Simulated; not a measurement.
# LiF (Fm-3m): Ca_Li, q = 0, part 2 of 2

One charge state (0) of a substitutional impurity in LiF (Fm-3m), run in a cell of 54 host atoms with 1 Li taken out and 1 Ca put in.

Plane-wave PAW DFT, PBEsol; relaxation and single points of a defect supercell.

So far: The structure; Relaxing the atoms, PBEsol.

### Step 2. Relaxing the atoms, PBEsol (continued)

Level of this step: plane-wave PAW DFT, PBEsol; relaxation of all atoms of a defect supercell; PAW set soft_1.

Relaxation path:

```tsv
step	energy less that of the first step (eV)	largest force component (eV/Å)
1	0.0000	3.1367
2	-1.2191	1.3356
3	-1.7183	0.5343
4	-1.8486	0.4988
5	-1.9559	0.1372
6	-1.9354	0.4294
7	-1.9812	0.0734
8	-1.9915	0.0867
9	-2.0071	0.1138
10	-2.0231	0.0674
11	-1.9983	0.1475
12	-2.0296	0.0571
13	-2.0329	0.0314
14	-2.0335	0.0240
15	-2.0339	0.0034
```

Relaxation steps 6, 11 were tried and not accepted.

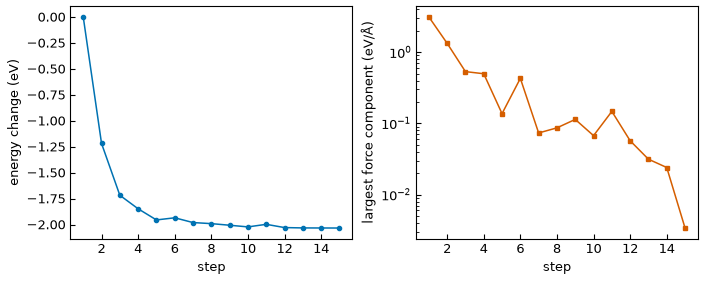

Energy and largest force along the relaxation.

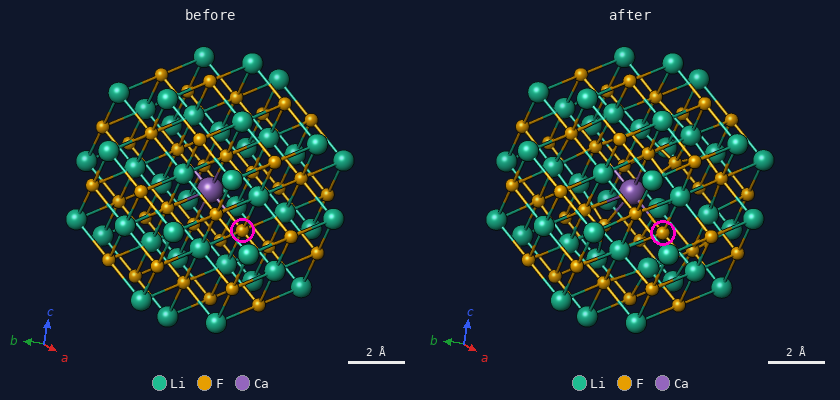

Before and after: the atoms that start within 5 Å of the centre. F44, which moves most, is ringed if it is among them.

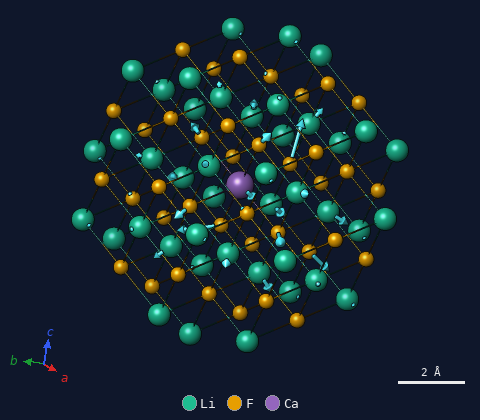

Displacements in the relaxation from the typed sites near the centre, exaggerated, the mean shift taken out; the longest in the cell stands for 0.35 Å.

The atoms that moved most (Å, from the sites as typed, ahead of the random displacement, the mean shift of all atoms taken out):

```tsv
atom	dx	dy	dz	length
F44	-0.201	-0.202	-0.201	0.349
F50	0.198	-0.194	0.198	0.341
F46	0.198	0.199	-0.193	0.340
F8	-0.131	0.130	0.130	0.225
Li9	-0.098	0.097	0.056	0.148
Li13	-0.098	0.055	0.097	0.148
F34	0.143	0.028	0.027	0.148
F32	-0.027	-0.143	0.026	0.148
```

The largest force component ends at 0.0034 eV/Å, within the tolerance of 0.02 eV/Å. The energy fell by 2.03 eV, counted from the randomly displaced start.

Neighbours of Ca51 at the end:

```tsv
atom	distance (Å)
F50	2.162
F46	2.163
F44	2.164
F32	2.221
F28	2.221
F34	2.222
Li15	2.860
Li13	2.865
Li9	2.865
```

### Step 3. Single point

The relaxed structure is kept and the sampling changed to a 2×2×2 shifted mesh. This run also reports how far each state near the gap is spread, and the spin density at the nuclei.

The sampling is now a 2×2×2 shifted mesh.

File q0_M1.point/input.yaml:

```yaml
crystal:
  checkpoint: "../q0_M1.relax.run"
  host: checkpoint
basis:
  ecutwfc: 420
  xc_grid: 2
hamiltonian:
  xc: pbesol
  pseudopotentials: { kind: paw, paw: { folder: soft_1 }, xc_functional: pbe }
kpoints:
  mp_grid: { grid: [2, 2, 2], shift: [0.5, 0.5, 0.5] }
magnetization:
  spin_polarized: true
  initial_magnetization: 1
  spin_locking: { lock_magnetization: hard }
scf:
  occupations: { method: fermi_dirac, width: 0.01 }
  max_iter: 80
output:
  forces: true
  eigenvalues: true
  charged_corrections:
    epsilon: 2.09
    static_epsilon: 9.46
    defect_position: [0.666667, 0.666667, 0.333333]
  eigenstates: { localisation: true }
  populations: true
  efg: {}
checkpoint:
  read: "../q0_M1.relax.run"
  write: "../q0_M1.point.run"
  compress: false
  write_wavefunctions: false
  write_every: 100000
```

Started as:

```bash
dft run input.yaml --threads 4 --pin off --max-ram 7536MiB --backend cpu --events-out ev --progress --plain --runs-dir out
```

Numbers of over 12 decimals in the logs are rounded to 6 here.

Output:

```text
[...]
crystal.checkpoint: the structure is that of <dir>, a `relax` run, at its step 15: its result, under pbesol at a charge of 0 e; 54 atoms read, 0 with a starting moment; crystal.structure_sha256 for this input is
[...]
Crystal: 54 atoms, lattice volume = 434.138 Å³
Basis set: ecut = 420 eV, 8441 PW (Γ), exchange–correlation on 120×120×120 points (8 copies of the dense FFT grid, shifted against one another)
Bands: 193, of which v1, the nominal top of the filled ones, is band 139 counted from 1 (138 counted from 0)
Symmetry: 1 space group operations
[...]
k-points: 4 of 8 (time reversal used)
[...]
Stability of the state it starts from, as read at its close in the collinear treatment: not read negative (Ritz values of 1 − χ₀K, real part plus size of imaginary part, from 1.1 to 1.4, by its mixing steps under no symmetry); [...]
Starting moments: Σ|m| = 1 μB on 54 of 54 sites; this step starts from the density that it was given
[...]
iter 1 solved again at ethr=3.75e-6 eV; its pass at ethr=3.10e-3 eV (dr2=1.04e-2 eV) is discarded
[...]
SCF iter   8: F=-28763.800725 eV  HF=-28763.800725 eV  |F-HF|=3.27e-11  |Δ(HF+E_count)|=   2.42e-8  Δρ=3.47e-7 (↑3.47e-7 ↓3.18e-7)  dr2=1.58e-9  dr2_m=1.37e-10  M=1.000 μB ∫|m|=1.015 μB  ethr=1.32e-11  ⟨swp⟩=3.4  Hψ=3365  notcnv=0
SCF 1 converged in 8 iterations: F = -28763.800725 eV  dr2 = 1.58e-9
[...]
SCF converged after 8 iterations
[...]
Magnetization: 1.0000 μB (139.0000 up, 138.0000 down)
Absolute magnetization: 1.0165 μB (∫|ρ↑−ρ↓|, with the PAW one-centre terms)
[...]
Per-site moments (μB) at R_I (Å): [(0.000259619, 0.761486), (0.000560449, 0.789819), (0.000375791, 0.818482), [... 51 left out ...]
Free energy (F): -28763.800725 eV
[...]
Internal energy: -28763.800725 eV  (E = F + TS)
E sigma→0 (E₀):  -28763.800725 eV
Fermi energy:    10.201172 (↑ 10.415932, ↓ 6.106512) eV
[...]
--- Forces (eV/Å), atoms counted from 1 ---
  atom   1  Li    -0.00068821     0.00086118    -0.01541295
  atom   2  F     -0.01372492     0.00514517    -0.00133583
  [... 18 atoms left out ...]
  atom  21  Li    -0.01713382     0.01486973    -0.00305789
  [... 6 atoms left out ...]
  atom  28  F      0.00428267     0.00113933    -0.03797868
  [... 3 atoms left out ...]
  atom  32  F      0.00509854    -0.03799518     0.00076641
  atom  33  Li     0.00085399     0.01054188     0.01123673
  atom  34  F      0.03718578    -0.00659591    -0.00603563
  atom  35  Li    -0.01661017    -0.00382584     0.01515920
  [... 8 atoms left out ...]
  atom  44  F     -0.03656452    -0.03003284    -0.03011372
  [... 1 atom left out ...]
  atom  46  F      0.04056428     0.05934957    -0.04490301
  [... 3 atoms left out ...]
  atom  50  F      0.04040514    -0.04449846     0.05984177
  atom  51  Ca    -0.03895038     0.02246800     0.02183893
  [... 3 atoms left out ...]
  max |Σ_I F_I| component: 1.36e-5 eV/Å
--- PAW observables at the nuclei: V_zz in 10²¹ V/m², potentials from the cell's mean, atoms counted from 1 ---
  [... 40 lines on atoms farther from the defect left out ...]
  atom  21  Li V_zz =    +0.065142   η = 0.2639   by run symmetry: allowed
            electrostatic potential = -166.947668 V   contact ρ = 93.013228 e/Å³   contact ρ_s (e/Å³): all electrons +0.021372, valence +0.021224
  [... 12 lines on atoms farther from the defect left out ...]
  atom  28  F  V_zz =    -0.853608   η = 0.1353   by run symmetry: allowed
[...]
atom  32  F  V_zz =    -0.853929   η = 0.1320   by run symmetry: allowed
[...]
atom  33  Li V_zz =    +0.064746   η = 0.2780   by run symmetry: allowed
[...]
atom  34  F  V_zz =    -0.842855   η = 0.1451   by run symmetry: allowed
[...]
atom  35  Li V_zz =    +0.065057   η = 0.2597   by run symmetry: allowed
[...]
atom  44  F  V_zz =    -2.160469   η = 0.3581   by run symmetry: allowed
[...]
atom  46  F  V_zz =    -2.117208   η = 0.3663   by run symmetry: allowed
[...]
atom  50  F  V_zz =    -2.119959   η = 0.3680   by run symmetry: allowed
[...]
atom  51  Ca V_zz =    -0.215365   η = 0.1495   by run symmetry: allowed
[...]
--- Band table (eV; the first three rows and the last of 8) ---
[...]
[... further k-points left out ...]
--- Löwdin populations: 54 sites ---
  site symbol       q [e]    m [muB]
     0     Li      2.2218     0.0024
     1      F      7.7233     0.0028
  [... 18 atoms left out ...]
    20     Li      2.2295     0.0074
  [... 6 atoms left out ...]
    27      F      7.7212     0.0053
  [... 3 atoms left out ...]
    31      F      7.7212     0.0053
    32     Li      2.2291     0.0070
    33      F      7.7212     0.0053
    34     Li      2.2295     0.0074
  [... 8 atoms left out ...]
    43      F      7.7254     0.0149
  [... 1 atom left out ...]
    45      F      7.7253     0.0148
  [... 3 atoms left out ...]
    49      F      7.7253     0.0148
    50     Ca      8.3546     0.1512
  [... 3 atoms left out ...]
  spilling = 0.007470 (of n_electrons = 277.000000)
```

The job ended after 50 s (4 threads of Arm Neoverse V2, shared host; peak memory 2 GiB).

In the SCF lines HF is the Harris–Foulkes energy and dr2 the Hartree energy of the density residual, in eV; the loop may stop once dr2 is under the threshold and the program's other checks hold. Hψ counts applications of the Hamiltonian.

Under PBEsol at a 2×2×2 shifted mesh the largest force component on this structure is 0.06 eV/Å.

From eigenstates.tsv, first k-point; energies on the run's zero. The participation number counts the atoms that a state is spread over, of 54; bands count from 0.

```tsv
spin	band	energy (eV)	occupation	participation	largest share on	share
down	132	1.360	1.00	11.6	F42	0.21
down	133	1.381	1.00	16.7	F26	0.13
down	134	1.411	1.00	13.6	F44	0.14
down	135	1.476	1.00	7.3	F44	0.28
down	136	1.563	1.00	11.3	F46	0.15
down	137	1.647	1.00	6.2	F8	0.33
down	138	10.564	0.00	36.3	Ca51	0.07
down	139	11.399	0.00	5.2	Ca51	0.42
down	140	11.489	0.00	2.8	Ca51	0.58
down	141	11.496	0.00	7.7	Ca51	0.34
down	142	11.877	0.00	20.5	Ca51	0.19
up	133	1.368	1.00	17.3	F26	0.13
up	134	1.399	1.00	13.9	F44	0.13
up	135	1.430	1.00	7.9	F44	0.25
up	136	1.534	1.00	12.4	F46	0.13
up	137	1.595	1.00	7.1	F8	0.29
up	138	9.714	1.00	9.9	Ca51	0.22
up	139	10.993	0.00	27.6	Ca51	0.15
up	140	11.247	0.00	3.6	Ca51	0.52
up	141	11.279	0.00	3.0	Ca51	0.57
up	142	11.767	0.00	27.7	Ca51	0.14
up	143	11.924	0.00	23.9	Ca51	0.14
```

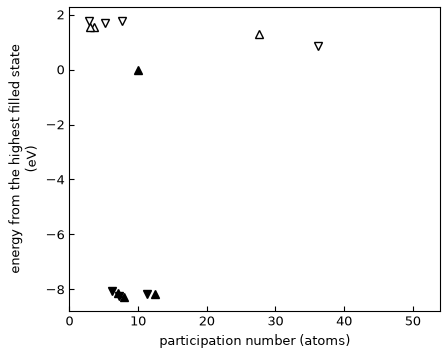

States next to the filling edge at the first k-point: energy against spread. Filled marks are occupied, open marks empty; triangles up and down are the spins.

Under PBEsol at the first k-point of a 2×2×2 shifted mesh, the highest filled state is spin up, spread over 10 of 54 atoms, and the lowest empty one, 0.85 eV above it, is spin down, spread over 36 of 54 atoms.

Löwdin populations of the atoms near the centre, and their excess over far atoms of the same element, which can also hold differences between inequivalent host sites (the log counts sites from 0):

```tsv
atom	distance from the centre (Å)	electrons	excess
Ca51	0.13	8.355	-
F32	2.14	7.721	-0.001
F28	2.15	7.721	-0.001
F34	2.15	7.721	-0.001
F44	2.22	7.725	0.003
F50	2.22	7.725	0.003
F46	2.22	7.725	0.003
Li33	2.90	2.229	0.007
```

The largest moments in the atoms' spheres: Ca51 0.12, F8 0.03, Li13 0.02, Li9 0.02, Li15 0.02, F44 0.02 μB.

Contact couplings A = (2/3) μ0 ge μB gN μN ρs / (2S h), for each element's most abundant magnetic isotope:

```tsv
atom	isotope	distance from the centre (Å)	contact spin density (e/Å³)	A (MHz)
F8	19F	3.69	1.65	1026.6
F44	19F	2.22	0.900	561.2
F50	19F	2.22	0.890	554.6
F46	19F	2.22	0.889	554.3
F32	19F	2.14	0.308	192.1
F28	19F	2.15	0.308	192.0
F34	19F	2.15	0.307	191.2
Ca51	43Ca	0.13	3.08	-137.6
F16	19F	3.46	0.128	80.0
Li13	7Li	2.97	0.284	73.0
```

From the caveats of place-levels on the PBEsol run of this state at a 2×2×2 shifted mesh, each cut to its opening words:

- charge 0 (1 μB): its alignment with the host at atomic sites is doubtful: the cell is too small to show whether the defect's potential has decayed: take a larger one

### Step 4. Summary of results

```
charge                                                                 : 0
total moment                                                           : 1.00 μB, locked in the input
energy gained in the first finished relaxation of this state as set up : 2.03 eV, from the randomly displaced start
largest displacement from the ideal sites                              : 0.35 Å
neighbours of Ca51                                                     : F 2.16, F 2.16, F 2.16, F 2.22, F 2.22, F 2.22 Å
move of Ca51 off its site                                              : 0.13 Å
highest filled state at the first k-point                              : spin up, spread over 10 of 54 atoms
lowest empty state at the first k-point                                : 0.85 eV above it, spin down, spread over 36 of 54 atoms
largest contact hyperfine coupling                                     : 1027 MHz (19F, F8)
```

What this shows: At charge 0 the cell relaxes by 2.03 eV from its start (a figure that depends in part on that start) in its first finished relaxation; after the last one (PBEsol) atoms stand up to 0.35 Å from the ideal sites; at the first k-point the highest filled state is spread over 10 of 54 atoms and the lowest empty one lies 0.85 eV above it. place-levels (PBEsol) holds charge 0 at 1 μB, and puts (+1/0) at 8.59 eV and (0/−1) at 9.28 eV above the valence top, with a gap of 9.06 eV. The energy fell by 2.034 eV from the randomly displaced start; against the sites as typed, F44 ends farthest off, by 0.35 Å, once the mean shift is taken out. Keep in mind: the images are only 8.5 Å apart; PBEsol makes the gap too small and tends to spread out bound carriers.

[Logs are printed without paths, hosts, clocks, repeated set-up lines and the standing remarks that a program may print on its own settings, such as how far it seeks lower states.]

[Hosts, paths, dates, database ids (printed as entryN), source tags and the programs' standing remarks are cut or masked in the printed files.]

[A defect's name tells the site on which it was built; relaxed atoms can leave that site.]

[For some hosts the program warned that the k-mesh of the response run may be too coarse for force constants and the static dielectric constant; such warnings are not shown here.]
